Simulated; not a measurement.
# The band structure of MoTe₂

A single layer of MoTe₂ with a hexagonal cell, 3.6 Å from its lowest to its highest nuclei, with a = 3.518 Å in the plane. The bands below were computed with PBE and spin–orbit coupling (a plane-wave cutoff of 420 eV and 12 × 12 × 1 k-points). Dots are the computed points. Zero is the top of the valence band.

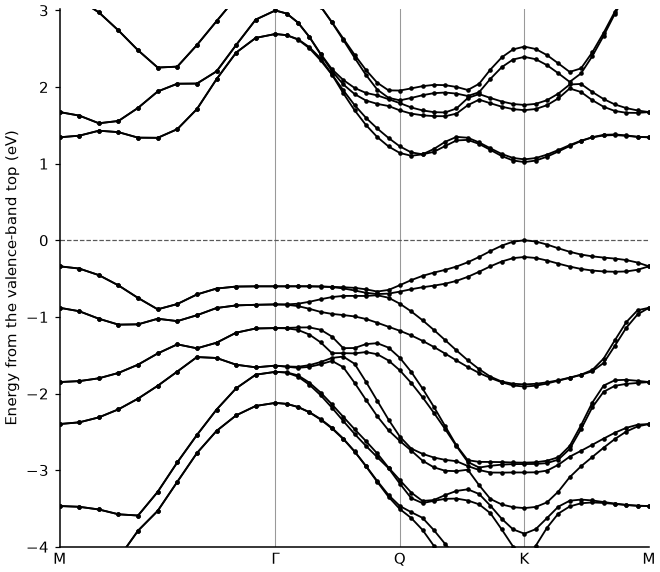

Both band edges lie at K on this path. The gap is 1.02 eV and direct on this path, to within 0.01 eV. Gaps from PBE tend to fall short of measured ones, often by a third or more.

```
point  highest filled (eV)  lowest empty (eV)  difference (eV)
    M                −0.34               1.34             1.68
    Γ                −0.60               2.69             3.29
    Q                −0.59               1.14             1.73
    K                 0.00               1.02             1.02
```

Measured cost: 51 s on 4 threads of Arm Neoverse V2, shared host (SCF and bands, PBE+D3(BJ), spin-orbit, Te2Mo, 3 atoms, k-mesh 12×12×1, cutoff 420 eV).
